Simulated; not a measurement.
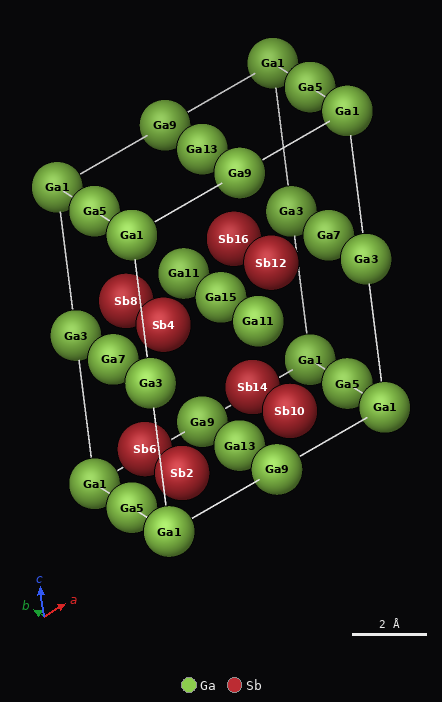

Fig. 1: The structure as given in the input (spheres-only view of the cell of the calculation, seen slightly off an axis; atoms are numbered from 1 in the order of the input). An atom can appear more than once, as a periodic image.

Molecular dynamics, with input and output: GaSb (part 1 of 4)

The run: molecular dynamics of GaSb (F-43m, 16 atoms in the cell). Method and program: DFT, PBE, plane waves, PAW, no spin polarisation.

The structure derives from an entry of the Crystallography Open Database. The geometry comes from this level: r2SCAN. It belongs to a series of runs on one base structure; here: npt_langevin at 100 K. Figures and captions count atoms from 1; the log counts them from 0 in places.

## Input file
```yaml
crystal:
  lattice:
    - [0.0, 6.1317696443, 6.1317696443]
    - [6.1317696443, 0.0, 6.1317696443]
    - [6.1317696443, 6.1317696443, 0.0]
  atoms:
    - { symbol: Ga, position: [0.0, 0.0, 0.0] }
    - { symbol: Sb, position: [0.125, 0.125, 0.125] }
    - { symbol: Ga, position: [0.0, 0.0, 0.5] }
    - { symbol: Sb, position: [0.125, 0.125, 0.625] }
    - { symbol: Ga, position: [0.0, 0.5, 0.0] }
    - { symbol: Sb, position: [0.125, 0.625, 0.125] }
    - { symbol: Ga, position: [0.0, 0.5, 0.5] }
    - { symbol: Sb, position: [0.125, 0.625, 0.625] }
    - { symbol: Ga, position: [0.5, 0.0, 0.0] }
    - { symbol: Sb, position: [0.625, 0.125, 0.125] }
    - { symbol: Ga, position: [0.5, 0.0, 0.5] }
    - { symbol: Sb, position: [0.625, 0.125, 0.625] }
    - { symbol: Ga, position: [0.5, 0.5, 0.0] }
    - { symbol: Sb, position: [0.625, 0.625, 0.125] }
    - { symbol: Ga, position: [0.5, 0.5, 0.5] }
    - { symbol: Sb, position: [0.625, 0.625, 0.625] }
kpoints:
  mp_grid: { grid: [2, 2, 2] }
hamiltonian:
  xc: pbe
scf:
  occupations: { method: fermi_dirac, width: 0.02 }
md:
  ensemble: npt_langevin
  temperature: 100
  timestep: 3.0
  n_steps: 40
  initial_velocities: maxwell_boltzmann
  seed: 3636
```

Hardware: 4 threads of Arm Neoverse V1, 24 GiB of memory available, shared host.

Launch command:
```bash
dft run input.yaml --threads 4 --pin off --max-ram 3686MiB --backend cpu --events-out ev --progress --plain --runs-dir out
```

## Log
```
Warning: md: disabling space-group detection — thermal motion breaks the input geometry's symmetry, so no spatial operation reduces the k-mesh or symmetrises the density; time reversal is kept, so that k and −k are solved as one point where they differ and the mesh holds both, and exact exchange and, on two spinor components, a DFT+U term hold to it where the run has them: on two components no moment then forms, and a state that bears one, which a typed moment (crystal.atoms[].spin; refused beside efield: under a hybrid functional) reaches, can lie lower, under hf by electronvolts; crystal.symmetry.detect: false (a key that needs symmetry detection or time reversal refuses this as the deck is read) with time_reversal: false beside it drops time reversal too
Engine: dft, aarch64-unknown-linux-gnu
Pseudopotentials: kind: paw
Pseudopotential: Ga, paw, valence charge 13, recommended cutoff 420 eV (normal), Ga.paw
Pseudopotential: Sb, paw, valence charge 15, recommended cutoff 420 eV (normal), Sb.paw
Functional definition: PBE
  parameter kappa = 0.804
  parameter beta = 0.06672455060314922
  exchange = pbe_x(kappa = kappa, mu = beta*pi^2/3)
  correlation = pbe_c(beta = beta)
Crystal: 16 atoms, lattice volume = 461.092 Å³
Basis set: ecut = 420 eV (smoothed over ±3.0 %; plane waves to 437.0 eV, density to 1747.9 eV), 9577 PW (Γ), exchange–correlation on 120×120×120 points (8 copies of the dense FFT grid, shifted against one another)
Bands: 135, of which v1, the nominal top of the filled ones, is band 112 counted from 1 (111 counted from 0)
Symmetry: 1 space group operations
k-points: 8
Non-local potential: Ga, projectors of the file, l = 0: 2, l = 1: 2, l = 2: 3, l = 3: 1
Non-local potential: Sb, projectors of the file, l = 0: 2, l = 1: 2, l = 2: 2, l = 3: 2
PAW form: soft (Blöchl's): semilocal exchange-correlation on the pseudo side does not see the compensation charge
PAW one-centre angular grid: Ga, 590 points (default); XC on 64 Gauss nodes
PAW one-centre angular grid: Sb, 590 points (default); XC on 64 Gauss nodes
Initial density: superposition of atomic densities (neutral atoms: chi_scale 0, normalization atom), corrected by the library's trained network
Initial wavefunctions: pseudopotential atomic-orbital guess
Functional: x = pbe(κ = 0.804, μ = 0.2195149727645171), c = pbe(β = 0.06672455060314922)
SCF iter   1: F=—  HF=-82141.065020 eV  |F-HF|=—  |Δ(HF+E_count)|=         —  Δρ=1.39e-3  dr2=5.38e-3  ethr=1.77e-3  ⟨swp⟩=6.0  Hψ=3947  notcnv=0  defer=8
preconditioner: auto → LDOS  [insulator: Δε(μ)=0.386 eV  Ē_g=13.774 eV  σ=0.020 eV  W_gap=0.71  n_scr=112 (ndim 8)  ℏωp=20.8 eV  f_vac=0.095  D(μ)=9.17/eV (n_scr^D=58)  ε∞_Penn≈3.3  β→1.0]
SCF iter   2: F=—  HF=-82141.056625 eV  |F-HF|=—  |Δ(HF+E_count)|=   8.39e-3  Δρ=1.32e-3  dr2=4.27e-3  ethr=2.40e-6  ⟨swp⟩=2.0  Hψ=2211  notcnv=0  defer=117
SCF iter   3: F=—  HF=-82141.053711 eV  |F-HF|=—  |Δ(HF+E_count)|=   2.91e-3  Δρ=2.34e-4  dr2=2.39e-4  ethr=1.91e-6  ⟨swp⟩=2.0  Hψ=1926  notcnv=0  defer=117
SCF iter   4: F=—  HF=-82141.053501 eV  |F-HF|=—  |Δ(HF+E_count)|=   2.11e-4  Δρ=1.23e-4  dr2=4.09e-5  ethr=1.07e-7  ⟨swp⟩=2.0  Hψ=1860  notcnv=0  defer=117
SCF iter   5: F=—  HF=-82141.053352 eV  |F-HF|=—  |Δ(HF+E_count)|=   1.49e-4  Δρ=2.09e-5  dr2=1.05e-6  ethr=1.83e-8  ⟨swp⟩=2.0  Hψ=1860  notcnv=0  defer=117
SCF iter   6: F=—  HF=-82141.053214 eV  |F-HF|=—  |Δ(HF+E_count)|=   1.38e-4  Δρ=3.07e-6  dr2=2.72e-8  ethr=4.70e-10  ⟨swp⟩=2.0  Hψ=1540  notcnv=0  defer=117
SCF iter   7: F=-82141.053214 eV  HF=-82141.053214 eV  |F-HF|=2.91e-10  |Δ(HF+E_count)|=   1.00e-8  Δρ=4.01e-7  dr2=7.68e-10  ethr=7.14e-12  ⟨swp⟩=4.0  Hψ=3587  notcnv=0
SCF 1 converged in 7 iterations: F = -82141.053214 eV  dr2 = 7.68e-10
  greatest PAW one-centre occupation: 0.995 electrons in one spin orbital (limit 2), on the Sb atom at site 7 (counted from 0), in its partial waves of l = 2
md step     0: t =     0.00 fs  T =    93.8 K  F+E_penalty+E_count = -82141.05321412 eV  E_kin = 0.193890 eV  conserved = -82140.91217938 eV  P_inst = 2.6789 GPa  V = 461.0919 Å³  selection 1  (7 SCF iters)
Crystal: 16 atoms, lattice volume = 461.215 Å³
Initial density: handed on by an earlier stage of this run
Initial wavefunctions: those handed on with the density
iter 1 solved again at ethr=1.99e-7 eV; its pass at ethr=3.10e-3 eV (dr2=4.47e-4 eV) is discarded
SCF iter   1: F=—  HF=-82141.053871 eV  |F-HF|=—  |Δ(HF+E_count)|=         —  Δρ=4.17e-4  dr2=3.57e-4  ethr=1.99e-7  ⟨swp⟩=7.2  Hψ=5997  notcnv=0  defer=12
preconditioner: auto → LDOS  [insulator: Δε(μ)=0.378 eV  Ē_g=13.760 eV  σ=0.020 eV  W_gap=0.66  n_scr=112 (ndim 8)  ℏωp=20.7 eV  f_vac=0.097  D(μ)=9.10/eV (n_scr^D=58)  ε∞_Penn≈3.3  β→1.0]
SCF iter   2: F=—  HF=-82141.053871 eV  |F-HF|=—  |Δ(HF+E_count)|=   2.34e-7  Δρ=1.26e-4  dr2=1.15e-4  ethr=1.59e-7  ⟨swp⟩=2.6  Hψ=2066  notcnv=0  defer=11
SCF iter   3: F=—  HF=-82141.053838 eV  |F-HF|=—  |Δ(HF+E_count)|=   3.23e-5  Δρ=3.94e-5  dr2=1.52e-5  ethr=5.12e-8  ⟨swp⟩=2.0  Hψ=1935  notcnv=0  defer=10
SCF iter   4: F=—  HF=-82141.053629 eV  |F-HF|=—  |Δ(HF+E_count)|=   2.09e-4  Δρ=1.02e-5  dr2=1.05e-6  ethr=6.79e-9  ⟨swp⟩=2.0  Hψ=1936  notcnv=0  defer=10
SCF iter   5: F=—  HF=-82141.053629 eV  |F-HF|=—  |Δ(HF+E_count)|=   1.98e-7  Δρ=3.79e-6  dr2=2.22e-7  ethr=4.69e-10  ⟨swp⟩=2.0  Hψ=1627  notcnv=0  defer=10
SCF iter   6: F=—  HF=-82141.053629 eV  |F-HF|=—  |Δ(HF+E_count)|=   3.40e-8  Δρ=2.32e-6  dr2=6.19e-8  ethr=9.90e-11  ⟨swp⟩=2.0  Hψ=1627  notcnv=0  defer=10
SCF iter   7: F=-82141.053629 eV  HF=-82141.053629 eV  |F-HF|=7.25e-9  |Δ(HF+E_count)|=   2.12e-8  Δρ=8.19e-7  dr2=8.80e-9  ethr=7.14e-12  ⟨swp⟩=3.0  Hψ=3806  notcnv=0
SCF 2 converged in 7 iterations: F = -82141.053629 eV  dr2 = 8.80e-9
  greatest PAW one-centre occupation: 0.995 electrons in one spin orbital (limit 2), on the Sb atom at site 13 (counted from 0), in its partial waves of l = 2
md step     1: t =     3.00 fs  T =    94.2 K  F+E_penalty+E_count = -82141.05362909 eV  E_kin = 0.194719 eV  conserved = -82140.91216660 eV  P_inst = 2.6716 GPa  V = 461.2152 Å³  selection 1  (7 SCF iters)
[... from here on the SCF iterations and repeated set-up lines of each step are left out, up to the last step ...]
SCF 3 converged in 7 iterations: F = -82141.055354 eV  dr2 = 8.15e-9
md step     2: t =     6.00 fs  T =   112.2 K  F+E_penalty+E_count = -82141.05535389 eV  E_kin = 0.232058 eV  conserved = -82140.91225108 eV  P_inst = 2.6524 GPa  V = 461.6289 Å³  selection 1  (7 SCF iters)
SCF 4 converged in 7 iterations: F = -82141.060191 eV  dr2 = 6.32e-9
md step     3: t =     9.00 fs  T =   106.5 K  F+E_penalty+E_count = -82141.06019068 eV  E_kin = 0.220234 eV  conserved = -82140.91229211 eV  P_inst = 2.5811 GPa  V = 462.4739 Å³  selection 1  (7 SCF iters)
SCF 5 converged in 7 iterations: F = -82141.067356 eV  dr2 = 3.81e-9
md step     4: t =    12.00 fs  T =   110.6 K  F+E_penalty+E_count = -82141.06735585 eV  E_kin = 0.228702 eV  conserved = -82140.91226648 eV  P_inst = 2.4684 GPa  V = 463.6744 Å³  selection 1  (7 SCF iters)
SCF 6 converged in 5 iterations: F = -82141.074955 eV  dr2 = 2.37e-9
md step     5: t =    15.00 fs  T =    98.9 K  F+E_penalty+E_count = -82141.07495475 eV  E_kin = 0.204590 eV  conserved = -82140.91224096 eV  P_inst = 2.3164 GPa  V = 465.0738 Å³  selection 1  (5 SCF iters)
SCF 7 converged in 5 iterations: F = -82141.083635 eV  dr2 = 4.14e-9
md step     6: t =    18.00 fs  T =    95.0 K  F+E_penalty+E_count = -82141.08363549 eV  E_kin = 0.196576 eV  conserved = -82140.91232928 eV  P_inst = 2.1335 GPa  V = 466.7460 Å³  selection 1  (5 SCF iters)
SCF 8 converged in 5 iterations: F = -82141.092867 eV  dr2 = 2.24e-9
md step     7: t =    21.00 fs  T =    92.8 K  F+E_penalty+E_count = -82141.09286656 eV  E_kin = 0.191940 eV  conserved = -82140.91244459 eV  P_inst = 1.9145 GPa  V = 468.7653 Å³  selection 1  (5 SCF iters)
SCF 9 converged in 6 iterations: F = -82141.100928 eV  dr2 = 4.71e-9
md step     8: t =    24.00 fs  T =    84.0 K  F+E_penalty+E_count = -82141.10092807 eV  E_kin = 0.173722 eV  conserved = -82140.91247382 eV  P_inst = 1.6691 GPa  V = 471.0496 Å³  selection 1  (6 SCF iters)
SCF 10 converged in 6 iterations: F = -82141.106692 eV  dr2 = 8.57e-9
md step     9: t =    27.00 fs  T =    82.8 K  F+E_penalty+E_count = -82141.10669187 eV  E_kin = 0.171201 eV  conserved = -82140.91248670 eV  P_inst = 1.4176 GPa  V = 473.4905 Å³  selection 1  (6 SCF iters)
SCF 11 converged in 6 iterations: F = -82141.110412 eV  dr2 = 8.27e-9
md step    10: t =    30.00 fs  T =    75.8 K  F+E_penalty+E_count = -82141.11041224 eV  E_kin = 0.156818 eV  conserved = -82140.91247615 eV  P_inst = 1.1571 GPa  V = 476.0587 Å³  selection 1  (6 SCF iters)
SCF 12 converged in 5 iterations: F = -82141.112924 eV  dr2 = 1.30e-9
md step    11: t =    33.00 fs  T =    68.8 K  F+E_penalty+E_count = -82141.11292380 eV  E_kin = 0.142285 eV  conserved = -82140.91250070 eV  P_inst = 0.8874 GPa  V = 478.7830 Å³  selection 1  (5 SCF iters)
SCF 13 converged in 6 iterations: F = -82141.115047 eV  dr2 = 1.27e-9
md step    12: t =    36.00 fs  T =    63.3 K  F+E_penalty+E_count = -82141.11504718 eV  E_kin = 0.130958 eV  conserved = -82140.91246969 eV  P_inst = 0.6154 GPa  V = 481.5998 Å³  selection 1  (6 SCF iters)
SCF 14 converged in 5 iterations: F = -82141.116139 eV  dr2 = 9.37e-9
md step    13: t =    39.00 fs  T =    59.3 K  F+E_penalty+E_count = -82141.11613943 eV  E_kin = 0.122681 eV  conserved = -82140.91245663 eV  P_inst = 0.3520 GPa  V = 484.3962 Å³  selection 1  (5 SCF iters)
SCF 15 converged in 5 iterations: F = -82141.115750 eV  dr2 = 2.09e-9
md step    14: t =    42.00 fs  T =    55.9 K  F+E_penalty+E_count = -82141.11575020 eV  E_kin = 0.115550 eV  conserved = -82140.91241870 eV  P_inst = 0.0999 GPa  V = 487.1415 Å³  selection 1  (5 SCF iters)
SCF 16 converged in 9 iterations: F = -82141.114457 eV  dr2 = 7.73e-9
md step    15: t =    45.00 fs  T =    51.8 K  F+E_penalty+E_count = -82141.11445739 eV  E_kin = 0.107228 eV  conserved = -82140.91235092 eV  P_inst = -0.1358 GPa  V = 489.7574 Å³  selection 2  (9 SCF iters)
SCF 17 converged in 6 iterations: F = -82141.111985 eV  dr2 = 6.51e-9
md step    16: t =    48.00 fs  T =    56.5 K  F+E_penalty+E_count = -82141.11198519 eV  E_kin = 0.116760 eV  conserved = -82140.91238328 eV  P_inst = -0.3546 GPa  V = 492.2841 Å³  selection 2  (6 SCF iters)
SCF 18 converged in 5 iterations: F = -82141.108528 eV  dr2 = 5.38e-9
md step    17: t =    51.00 fs  T =    62.9 K  F+E_penalty+E_count = -82141.10852845 eV  E_kin = 0.130134 eV  conserved = -82140.91238832 eV  P_inst = -0.5641 GPa  V = 494.7661 Å³  selection 2  (5 SCF iters)
SCF 19 converged in 6 iterations: F = -82141.103987 eV  dr2 = 4.82e-9
md step    18: t =    54.00 fs  T =    64.2 K  F+E_penalty+E_count = -82141.10398659 eV  E_kin = 0.132795 eV  conserved = -82140.91235648 eV  P_inst = -0.7610 GPa  V = 497.1254 Å³  selection 2  (6 SCF iters)
SCF 20 converged in 6 iterations: F = -82141.097620 eV  dr2 = 1.32e-9
md step    19: t =    57.00 fs  T =    63.0 K  F+E_penalty+E_count = -82141.09761966 eV  E_kin = 0.130349 eV  conserved = -82140.91232032 eV  P_inst = -0.9415 GPa  V = 499.3277 Å³  selection 2  (6 SCF iters)
SCF 21 converged in 6 iterations: F = -82141.090268 eV  dr2 = 7.75e-9
md step    20: t =    60.00 fs  T =    67.0 K  F+E_penalty+E_count = -82141.09026784 eV  E_kin = 0.138510 eV  conserved = -82140.91225661 eV  P_inst = -1.0973 GPa  V = 501.3001 Å³  selection 2  (6 SCF iters)
SCF 22 converged in 5 iterations: F = -82141.082757 eV  dr2 = 1.19e-9
md step    21: t =    63.00 fs  T =    75.2 K  F+E_penalty+E_count = -82141.08275691 eV  E_kin = 0.155513 eV  conserved = -82140.91220863 eV  P_inst = -1.2242 GPa  V = 502.9617 Å³  selection 2  (5 SCF iters)
SCF 23 converged in 6 iterations: F = -82141.074527 eV  dr2 = 8.30e-10
md step    22: t =    66.00 fs  T =    89.0 K  F+E_penalty+E_count = -82141.07452748 eV  E_kin = 0.183996 eV  conserved = -82140.91220083 eV  P_inst = -1.3230 GPa  V = 504.3266 Å³  selection 2  (6 SCF iters)
SCF 24 converged in 6 iterations: F = -82141.066274 eV  dr2 = 9.06e-10
md step    23: t =    69.00 fs  T =    93.7 K  F+E_penalty+E_count = -82141.06627389 eV  E_kin = 0.193699 eV  conserved = -82140.91219342 eV  P_inst = -1.4071 GPa  V = 505.4643 Å³  selection 2  (6 SCF iters)
SCF 25 converged in 5 iterations: F = -82141.058371 eV  dr2 = 2.41e-9
md step    24: t =    72.00 fs  T =    93.8 K  F+E_penalty+E_count = -82141.05837075 eV  E_kin = 0.194000 eV  conserved = -82140.91219897 eV  P_inst = -1.4831 GPa  V = 506.4741 Å³  selection 2  (5 SCF iters)
SCF 26 converged in 5 iterations: F = -82141.052166 eV  dr2 = 9.39e-10
md step    25: t =    75.00 fs  T =    89.3 K  F+E_penalty+E_count = -82141.05216566 eV  E_kin = 0.184778 eV  conserved = -82140.91215572 eV  P_inst = -1.5393 GPa  V = 507.1915 Å³  selection 2  (5 SCF iters)
SCF 27 converged in 5 iterations: F = -82141.047861 eV  dr2 = 9.38e-10
md step    26: t =    78.00 fs  T =    89.3 K  F+E_penalty+E_count = -82141.04786090 eV  E_kin = 0.184692 eV  conserved = -82140.91214012 eV  P_inst = -1.5695 GPa  V = 507.5800 Å³  selection 2  (5 SCF iters)
SCF 28 converged in 5 iterations: F = -82141.044396 eV  dr2 = 8.03e-10
md step    27: t =    81.00 fs  T =    88.7 K  F+E_penalty+E_count = -82141.04439583 eV  E_kin = 0.183485 eV  conserved = -82140.91214824 eV  P_inst = -1.5888 GPa  V = 507.8189 Å³  selection 2  (5 SCF iters)
SCF 29 converged in 4 iterations: F = -82141.042096 eV  dr2 = 1.54e-8
md step    28: t =    84.00 fs  T =    94.6 K  F+E_penalty+E_count = -82141.04209602 eV  E_kin = 0.195680 eV  conserved = -82140.91218044 eV  P_inst = -1.5887 GPa  V = 507.8395 Å³  selection 2  (4 SCF iters)
SCF 30 converged in 5 iterations: F = -82141.041707 eV  dr2 = 1.42e-9
md step    29: t =    87.00 fs  T =    97.0 K  F+E_penalty+E_count = -82141.04170679 eV  E_kin = 0.200589 eV  conserved = -82140.91221048 eV  P_inst = -1.5669 GPa  V = 507.5418 Å³  selection 2  (5 SCF iters)
SCF 31 converged in 6 iterations: F = -82141.043189 eV  dr2 = 7.69e-9
md step    30: t =    90.00 fs  T =    94.0 K  F+E_penalty+E_count = -82141.04318906 eV  E_kin = 0.194362 eV  conserved = -82140.91219450 eV  P_inst = -1.5281 GPa  V = 506.9750 Å³  selection 2  (6 SCF iters)
SCF 32 converged in 5 iterations: F = -82141.045852 eV  dr2 = 9.76e-10
md step    31: t =    93.00 fs  T =    97.4 K  F+E_penalty+E_count = -82141.04585178 eV  E_kin = 0.201483 eV  conserved = -82140.91221005 eV  P_inst = -1.4683 GPa  V = 506.1655 Å³  selection 2  (5 SCF iters)
SCF 33 converged in 4 iterations: F = -82141.049522 eV  dr2 = 1.45e-8
md step    32: t =    96.00 fs  T =    89.5 K  F+E_penalty+E_count = -82141.04952202 eV  E_kin = 0.185054 eV  conserved = -82140.91223019 eV  P_inst = -1.3933 GPa  V = 505.1007 Å³  selection 2  (4 SCF iters)
SCF 34 converged in 5 iterations: F = -82141.054271 eV  dr2 = 1.26e-9
md step    33: t =    99.00 fs  T =    88.5 K  F+E_penalty+E_count = -82141.05427102 eV  E_kin = 0.183041 eV  conserved = -82140.91226560 eV  P_inst = -1.2985 GPa  V = 503.8213 Å³  selection 2  (5 SCF iters)
SCF 35 converged in 5 iterations: F = -82141.059618 eV  dr2 = 1.13e-9
md step    34: t =   102.00 fs  T =    80.2 K  F+E_penalty+E_count = -82141.05961815 eV  E_kin = 0.165865 eV  conserved = -82140.91227023 eV  P_inst = -1.1921 GPa  V = 502.3643 Å³  selection 2  (5 SCF iters)
SCF 36 converged in 4 iterations: F = -82141.064671 eV  dr2 = 1.29e-8
md step    35: t =   105.00 fs  T =    79.4 K  F+E_penalty+E_count = -82141.06467061 eV  E_kin = 0.164223 eV  conserved = -82140.91230124 eV  P_inst = -1.0665 GPa  V = 500.7297 Å³  selection 2  (4 SCF iters)
SCF 37 converged in 5 iterations: F = -82141.068685 eV  dr2 = 1.02e-9
md step    36: t =   108.00 fs  T =    84.7 K  F+E_penalty+E_count = -82141.06868489 eV  E_kin = 0.175076 eV  conserved = -82140.91238785 eV  P_inst = -0.9225 GPa  V = 498.9291 Å³  selection 2  (5 SCF iters)
SCF 38 converged in 5 iterations: F = -82141.071126 eV  dr2 = 1.03e-9
md step    37: t =   111.00 fs  T =    80.3 K  F+E_penalty+E_count = -82141.07112567 eV  E_kin = 0.166119 eV  conserved = -82140.91238093 eV  P_inst = -0.7758 GPa  V = 497.0768 Å³  selection 2  (5 SCF iters)
SCF 39 converged in 5 iterations: F = -82141.072994 eV  dr2 = 1.28e-9
md step    38: t =   114.00 fs  T =    73.1 K  F+E_penalty+E_count = -82141.07299375 eV  E_kin = 0.151082 eV  conserved = -82140.91235051 eV  P_inst = -0.6268 GPa  V = 495.2104 Å³  selection 2  (5 SCF iters)
SCF 40 converged in 5 iterations: F = -82141.073901 eV  dr2 = 1.58e-9
md step    39: t =   117.00 fs  T =    82.1 K  F+E_penalty+E_count = -82141.07390061 eV  E_kin = 0.169849 eV  conserved = -82140.91236909 eV  P_inst = -0.4665 GPa  V = 493.3358 Å³  selection 2  (5 SCF iters)
Crystal: 16 atoms, lattice volume = 491.448 Å³
iter 1 solved again at ethr=2.52e-7 eV; its pass at ethr=3.10e-3 eV (dr2=5.65e-4 eV) is discarded
SCF iter   1: F=—  HF=-82141.073408 eV  |F-HF|=—  |Δ(HF+E_count)|=         —  Δρ=4.72e-4  dr2=5.11e-4  ethr=2.52e-7  ⟨swp⟩=3.0  Hψ=5741  notcnv=0
preconditioner: auto → LDOS  [insulator: Δε(μ)=0.064 eV  Ē_g=13.515 eV  σ=0.020 eV  W_gap=0.66  n_scr=112 (ndim 8)  ℏωp=20.1 eV  f_vac=0.112  D(μ)=3.56/eV (n_scr^D=14)  ε∞_Penn≈3.2  β→1.0]
SCF iter   2: F=—  HF=-82141.073423 eV  |F-HF|=—  |Δ(HF+E_count)|=   1.53e-5  Δρ=1.40e-4  dr2=1.83e-4  ethr=2.28e-7  ⟨swp⟩=2.0  Hψ=1969  notcnv=0
SCF iter   3: F=—  HF=-82141.073381 eV  |F-HF|=—  |Δ(HF+E_count)|=   4.17e-5  Δρ=5.15e-5  dr2=3.98e-5  ethr=8.17e-8  ⟨swp⟩=2.0  Hψ=1970  notcnv=0
SCF iter   4: F=—  HF=-82141.073361 eV  |F-HF|=—  |Δ(HF+E_count)|=   2.01e-5  Δρ=1.20e-5  dr2=1.26e-6  ethr=1.78e-8  ⟨swp⟩=2.0  Hψ=1969  notcnv=0
SCF iter   5: F=—  HF=-82141.073175 eV  |F-HF|=—  |Δ(HF+E_count)|=   1.86e-4  Δρ=2.80e-6  dr2=5.94e-8  ethr=5.64e-10  ⟨swp⟩=2.0  Hψ=1898  notcnv=0
SCF iter   6: F=-82141.073175 eV  HF=-82141.073175 eV  |F-HF|=9.85e-9  |Δ(HF+E_count)|=   1.96e-8  Δρ=1.33e-6  dr2=1.55e-8  ethr=7.14e-12  ⟨swp⟩=5.0  Hψ=3980  notcnv=0
SCF 41 converged in 6 iterations: F = -82141.073175 eV  dr2 = 1.55e-8
md step    40: t =   120.00 fs  T =    94.1 K  F+E_penalty+E_count = -82141.07317483 eV  E_kin = 0.194527 eV  conserved = -82140.91246162 eV  P_inst = -0.3004 GPa  V = 491.4481 Å³  selection 2  (6 SCF iters)
Basis set: ecut = 420 eV, 9577 PW (Γ), exchange–correlation on 120×120×120 points (8 copies of the dense FFT grid, shifted against one another)
Initial wavefunctions: pseudopotential atomic-orbital guess (no wavefunctions were taken with the density)
iter 1 solved again at ethr=2.41e-7 eV; its pass at ethr=3.10e-3 eV (dr2=5.40e-4 eV) is discarded
SCF iter   1: F=—  HF=-82141.073326 eV  |F-HF|=—  |Δ(HF+E_count)|=         —  Δρ=1.89e-6  dr2=1.85e-8  ethr=2.41e-7  ⟨swp⟩=3.0  Hψ=7128  notcnv=0
eigensolver tolerance schedule: the retry pair's looser diagonalisation over-reported the residual by 29204.57 of it (diagonalisation noise at an unbounded share of the residual, at the tolerance the schedule requests for it); recorded, not acted on — ethr = c·dr2/N_el stays at c = 1.0e-1
preconditioner: auto → LDOS  [insulator: Δε(μ)=0.064 eV  Ē_g=13.514 eV  σ=0.020 eV  W_gap=0.66  n_scr=112 (ndim 8)  ℏωp=20.1 eV  f_vac=0.113  D(μ)=3.58/eV (n_scr^D=14)  ε∞_Penn≈3.2  β→1.0]
SCF iter   2: F=—  HF=-82141.073133 eV  |F-HF|=—  |Δ(HF+E_count)|=   1.93e-4  Δρ=1.90e-6  dr2=3.39e-8  ethr=8.25e-12  ⟨swp⟩=3.2  Hψ=2877  notcnv=0
SCF iter   3: F=-82141.073133 eV  HF=-82141.073133 eV  |F-HF|=3.25e-9  |Δ(HF+E_count)|=   1.03e-8  Δρ=5.92e-7  dr2=3.58e-9  ethr=7.14e-12  ⟨swp⟩=3.0  Hψ=3848  notcnv=0
SCF 42 converged in 3 iterations: F = -82141.073133 eV  dr2 = 3.58e-9
```

Timing: the PBE dynamics run behind this (16 atoms in its input) took 5.2 min of wall time on 4 threads of Arm Neoverse V1. The machine was shared with other jobs. The program was a development build.
